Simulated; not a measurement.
# C4H6O: a spread of methods and bases, part 2 of 2

Gaussian basis; the settings change from run to run. Earlier steps stand in the parts before.

## Step 6: B3LYP/6-31G

Set apart from the defaults: atoms shaken by 0.08 Å.

Contents of in.yaml:

```yaml
crystal:
  periodic: [false, false, false]
  atoms:
    - {symbol: C, position_ang: [-0.567811, 0.938443, -0.253442]}
    - {symbol: C, position_ang: [-0.783036, 0.072803, 0.718427]}
    - {symbol: C, position_ang: [0.262626, -0.977580, 0.937035]}
    - {symbol: O, position_ang: [0.991372, -0.642226, -0.452457]}
    - {symbol: C, position_ang: [0.544045, 0.361016, -0.971967]}
    - {symbol: H, position_ang: [-1.470660, 1.676053, -0.722628]}
    - {symbol: H, position_ang: [-1.512044, 0.241569, 1.540330]}
    - {symbol: H, position_ang: [0.075139, -1.758569, 0.869632]}
    - {symbol: H, position_ang: [1.027833, -0.774096, 1.693352]}
    - {symbol: H, position_ang: [1.172445, 1.228282, -1.256039]}
    - {symbol: H, position_ang: [0.081666, 0.022742, -2.234086]}
basis:
  gaussian: {orbitals: 6-31G}
hamiltonian: {xc: {name: B3LYP}}
```

Launch:

```bash
dft run in.yaml --threads 4 --pin off --events-out ev --progress --plain --max-ram 10444MiB
```

Output, shortened:

```text
Functional definition: B3LYP
  name "B3LYP"
  cite "Stephens, Devlin, Chabalowski & Frisch, J. Phys. Chem. 98, 11623 (1994) doi:10.1021/j100096a001"
  cite "Becke, Phys. Rev. A 38, 3098 (1988) doi:10.1103/PhysRevA.38.3098"
  cite "Lee, Yang & Parr, Phys. Rev. B 37, 785 (1988) doi:10.1103/PhysRevB.37.785"
  cite "Vosko, Wilk & Nusair, Can. J. Phys. 58, 1200 (1980) doi:10.1139/p80-159"
[...]
775 factors; integrals over basis functions are off by at most 1.9e-4 eV
[...]
mean field -6284.24545832 eV, -230.9417609787 hartree, gradient 1.1e-5 eV, S^2 0.000000; 0 other end points of the search recorded, 0 dependent functions left out
reference -6284.24565062 eV, -230.9417680456 hartree; 19, 19 occupied and 38, 38 virtual orbitals, 775 factors
Total energy: -6284.24565062 eV, -230.9417680456 hartree
```

Wall time 0.5 s (4 threads of AMD EPYC 9R14, shared host).

## Step 7: wB97M-V/x2c-TZVPPall

This run has finite nuclei, the search for lower states set to full.

Contents of in.yaml:

```yaml
crystal:
  periodic: [false, false, false]
  atoms:
    - {symbol: C, position_ang: [-0.692278, 0.810221, -0.313317]}
    - {symbol: C, position_ang: [-0.773484, 0.087697, 0.792404]}
    - {symbol: C, position_ang: [0.350381, -0.893240, 0.834599]}
    - {symbol: O, position_ang: [1.088449, -0.662837, -0.353189]}
    - {symbol: C, position_ang: [0.493159, 0.377277, -1.109802]}
    - {symbol: H, position_ang: [-1.364711, 1.599591, -0.622388]}
    - {symbol: H, position_ang: [-1.525435, 0.169514, 1.566143]}
    - {symbol: H, position_ang: [-0.004467, -1.933597, 0.858340]}
    - {symbol: H, position_ang: [0.998614, -0.748729, 1.710666]}
    - {symbol: H, position_ang: [1.216658, 1.191506, -1.258673]}
    - {symbol: H, position_ang: [0.213115, 0.002587, -2.104792]}
basis:
  gaussian: {orbitals: x2c-TZVPPall, nuclear_model: gaussian}
hamiltonian: {xc: {name: wB97M-V}}
scf: {lower_state_search: full}
```

Same command.

Output, shortened:

```text
Functional definition: wB97M-V
  name "wB97M-V"
  cite "Mardirossian & Head-Gordon, J. Chem. Phys. 144, 214110 (2016) doi:10.1063/1.4952647"
  cite "Becke, J. Chem. Phys. 107, 8554 (1997) doi:10.1063/1.475007"
  cite "Vydrov & Van Voorhis, J. Chem. Phys. 133, 244103 (2010) doi:10.1063/1.3521275"
  # Of w^i u^j: cxij and so on, Table III.
[...]
  gx(w, u) = 1 - cx + cx01*u + cx10*w
  gss(w, u) = css00 + css04*u^4 + css10*w + css20*w^2 + css43*w^4*u^3
  gos(w, u) = cos00 + cos10*w + (cos20 + cos21*u)*w^2 + (cos60 + cos61*u)*w^6
[...]
      + integral(e_c_pw_mod_opposite_spin*gos(b97_w_opposite, b97_u_opposite)) + vv10(b, c)
1225 factors; their error is unknown
309 factors; integrals over basis functions are off by at most 7.9e-6 eV
[...]
mean field -6294.61320973 eV, -231.3227688157 hartree, gradient 3.4e-5 eV, S^2 0.000000; 0 other end points of the search recorded, 0 dependent functions left out
reference -6294.61325555 eV, -231.3227704995 hartree; 19, 19 occupied and 220, 220 virtual orbitals, 1225 factors
Total energy: -6294.61325555 eV, -231.3227704995 hartree
Relativity: scalar
```

Wall time 3.9 s (4 threads of AMD EPYC 9R14, shared host); peak memory 0.58 GiB.

## Step 8: B97/6-31G

This run has multiplicity 3, the search for lower states set to light.

Edit in.yaml of step 7 so:

```diff
@@ -15,4 +15,5 @@
 basis:
-  gaussian: {orbitals: x2c-TZVPPall, nuclear_model: gaussian}
-hamiltonian: {xc: {name: wB97M-V}}
-scf: {lower_state_search: full}
+  gaussian: {orbitals: 6-31G}
+magnetization: {spin_polarized: true, initial_magnetization: 2}
+hamiltonian: {xc: {name: B97}}
+scf: {lower_state_search: light}
```

The command is unchanged.

Output, shortened:

```text
Functional definition: B97
  name "B97"
  cite "Becke, J. Chem. Phys. 107, 8554 (1997) doi:10.1063/1.475007"
[...]
      + integral(e_c_pw_opposite_spin*poly(b97_u_opposite, cos0, cos1, cos2))
775 factors; integrals over basis functions are off by at most 2.0e-4 eV
[...]
mean field -6283.12217351 eV, -230.9004810234 hartree, gradient 8.2e-5 eV, S^2 2.006671; 0 other end points of the search recorded, 0 dependent functions left out
reference -6283.12218966 eV, -230.9004816167 hartree; 20, 18 occupied and 37, 39 virtual orbitals, 775 factors
Total energy: -6283.12218966 eV, -230.9004816167 hartree
```

It took 2 s on 4 threads of AMD EPYC 9R14, shared host.

⟨S²⟩ 2.007.

## Step 9: r2SCAN/def2-mTZVP

This run has density fitting with cc-pVTZ-jkfit, D4 dispersion, high accuracy.

Edit in.yaml of step 8 so:

```diff
@@ -15,5 +15,5 @@
 basis:
-  gaussian: {orbitals: 6-31G}
-magnetization: {spin_polarized: true, initial_magnetization: 2}
-hamiltonian: {xc: {name: B97}}
-scf: {lower_state_search: light}
+  gaussian: {orbitals: def2-mTZVP, fitting: {mean_field: cc-pVTZ-jkfit}}
+hamiltonian: {xc: {name: r2SCAN}, dispersion: d4}
+accuracy: high
+output: {forces: true}
```

Launched as before.

Output, shortened:

```text
Functional definition: r2SCAN
  name "r2SCAN"
  cite "Furness, Kaplan, Ning, Perdew & Sun, J. Phys. Chem. Lett. 11, 8208 (2020) doi:10.1021/acs.jpclett.0c02405"
  cite "Furness, Kaplan, Ning, Perdew & Sun, J. Phys. Chem. Lett. 11, 9248 (2020) doi:10.1021/acs.jpclett.0c03077"
  parent r2scan
[...]
575 factors; integrals over basis functions are off by at most 1.3e-1 eV
[...]
mean field -6289.92577456 eV, -231.1505087502 hartree, gradient 1.6e-8 eV, S^2 0.000000; 0 other end points of the search recorded, 0 dependent functions left out
[...]
reference -6289.92577547 eV, -231.1505087836 hartree; 19, 19 occupied and 99, 99 virtual orbitals, 575 factors
Total energy: -6289.97594946 eV, -231.1523526437 hartree
Atom 0 at    -0.692278     0.810221    -0.313317 Å, force    -0.059146     0.142775    -0.129225 eV/Å
Atom 1 at    -0.773484     0.087697     0.792404 Å, force    -0.081355    -0.056187     0.175537 eV/Å
Atom 2 at     0.350381    -0.893240     0.834599 Å, force    -0.168152    -0.090668     0.323422 eV/Å
Atom 3 at     1.088449    -0.662837    -0.353189 Å, force     0.470132    -0.285958    -0.152327 eV/Å
Atom 4 at     0.493159     0.377277    -1.109802 Å, force    -0.127507     0.269905    -0.228004 eV/Å
Atom 5 at    -1.364711     1.599591    -0.622388 Å, force    -0.038493     0.051035    -0.026238 eV/Å
Atom 6 at    -1.525435     0.169514     1.566143 Å, force    -0.044307    -0.000705     0.053006 eV/Å
Atom 7 at    -0.004467    -1.933597     0.858340 Å, force    -0.016695    -0.068878     0.021930 eV/Å
Atom 8 at     0.998614    -0.748729     1.710666 Å, force     0.034134    -0.008347     0.065091 eV/Å
Atom 9 at     1.216658     1.191506    -1.258673 Å, force     0.041135     0.053727    -0.029963 eV/Å
Atom 10 at     0.213115     0.002587    -2.104792 Å, force    -0.009746    -0.006699    -0.073228 eV/Å
Dipole moment:    -0.280655     0.170617     0.090877 e Å
```

It took 2.9 s on 4 threads of AMD EPYC 9R14, shared host.

Largest force 0.571 eV/Å, dipole 1.64 D.

## Step 10: r2SCANh/6-31G

This run has atoms shaken by 0.08 Å, D3(BJ) with three-body dispersion.

Contents of in.yaml:

```yaml
crystal:
  periodic: [false, false, false]
  atoms:
    - {symbol: C, position_ang: [-0.621150, 0.797702, -0.252552]}
    - {symbol: C, position_ang: [-0.661883, -0.008431, 0.930509]}
    - {symbol: C, position_ang: [0.211592, -0.871780, 0.894602]}
    - {symbol: O, position_ang: [1.044746, -0.574392, -0.257766]}
    - {symbol: C, position_ang: [0.383153, 0.307728, -0.973143]}
    - {symbol: H, position_ang: [-1.433639, 1.642909, -0.557868]}
    - {symbol: H, position_ang: [-1.537478, 0.210829, 1.573819]}
    - {symbol: H, position_ang: [0.049353, -2.000665, 0.819837]}
    - {symbol: H, position_ang: [0.928328, -0.835654, 1.631367]}
    - {symbol: H, position_ang: [1.263551, 1.192464, -1.307841]}
    - {symbol: H, position_ang: [0.126929, -0.067240, -1.938534]}
basis:
  gaussian: {orbitals: 6-31G}
hamiltonian: {xc: {name: r2SCANh}, dispersion: d3bjatm}
```

Same command.

Output, shortened:

```text
Functional definition: r2SCANh
  name "r2SCANh"
  cite "Bursch, Neugebauer, Ehlert & Grimme, J. Chem. Phys. 156, 134105 (2022) doi:10.1063/5.0086040"
  cite "Furness, Kaplan, Ning, Perdew & Sun, J. Phys. Chem. Lett. 11, 8208 (2020) doi:10.1021/acs.jpclett.0c02405"
  cite "Furness, Kaplan, Ning, Perdew & Sun, J. Phys. Chem. Lett. 11, 9248 (2020) doi:10.1021/acs.jpclett.0c03077"
  parent r2scan
[...]
775 factors; integrals over basis functions are off by at most 1.9e-4 eV
[...]
mean field -6281.72408023 eV, -230.8491020431 hartree, gradient 9.0e-6 eV, S^2 0.000000; 0 other end points of the search recorded, 0 dependent functions left out
reference -6281.72408622 eV, -230.8491022629 hartree; 19, 19 occupied and 38, 38 virtual orbitals, 775 factors
Total energy: -6281.78205496 eV, -230.8512325750 hartree
```

It took 0.9 s on 4 threads of AMD EPYC 9R14, shared host.

## Step 11: All runs side by side

```
               level  charge  multiplicity               geometry  functions  energy (eV)   time
  LC-wPBE/def2-TZVPD       1             2  relaxed, point charge        242    -6283.904   20 s
 LC-wPBE/aug-cc-pVTZ       0             1  relaxed, point charge        368    -6289.890  4.9 s
     B97/def2-mTZVPP       0             1                relaxed        130    -6291.693  2.8 s
         MP2/pcseg-2       0             1                relaxed        234    -6278.716  4.4 s
         B3LYP/6-31G       0             1                 shaken         57    -6284.246  0.5 s
wB97M-V/x2c-TZVPPall       0             1                relaxed        239    -6294.613  3.9 s
           B97/6-31G       0             3                relaxed         57    -6283.122    2 s
   r2SCAN/def2-mTZVP       0             1                relaxed        118    -6289.976  2.9 s
       r2SCANh/6-31G       0             1                 shaken         57    -6281.782  0.9 s
```

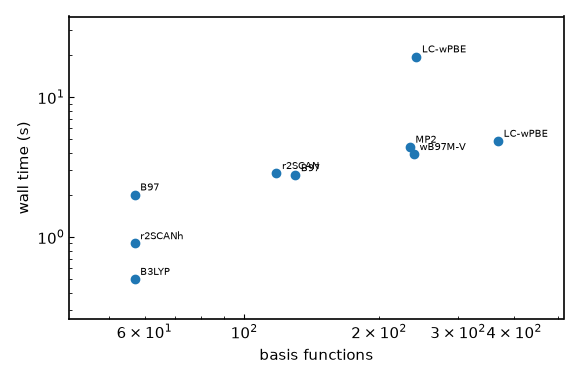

Wall time against the number of basis functions (shared host).

## Step 12: Outcome

This closing draws on all 2 parts.

| quantity | value |
| --- | --- |
| runs | 9 |
| quickest | B3LYP/6-31G, 0.5 s |
| slowest | LC-wPBE/def2-TZVPD, 20 s |
| spread of total energies, same state and geometry | 15.9 eV |
| dipole, same state and geometry | 1.60 to 1.69 D |

Run time spans a factor of 39, from B3LYP/6-31G to LC-wPBE/def2-TZVPD. The jobs differ in tasks and options as well as level. Total energies at one charge and spin differ by 16 eV between levels, so only differences within one level mean anything. At the PBE0-D4/def2-TZVP geometry and in the same state, runs without warnings or point charges leave forces up to 0.57 eV/Å (r2SCAN/def2-mTZVP). At that geometry and state the dipole changes by 6 % between the lowest and highest value.
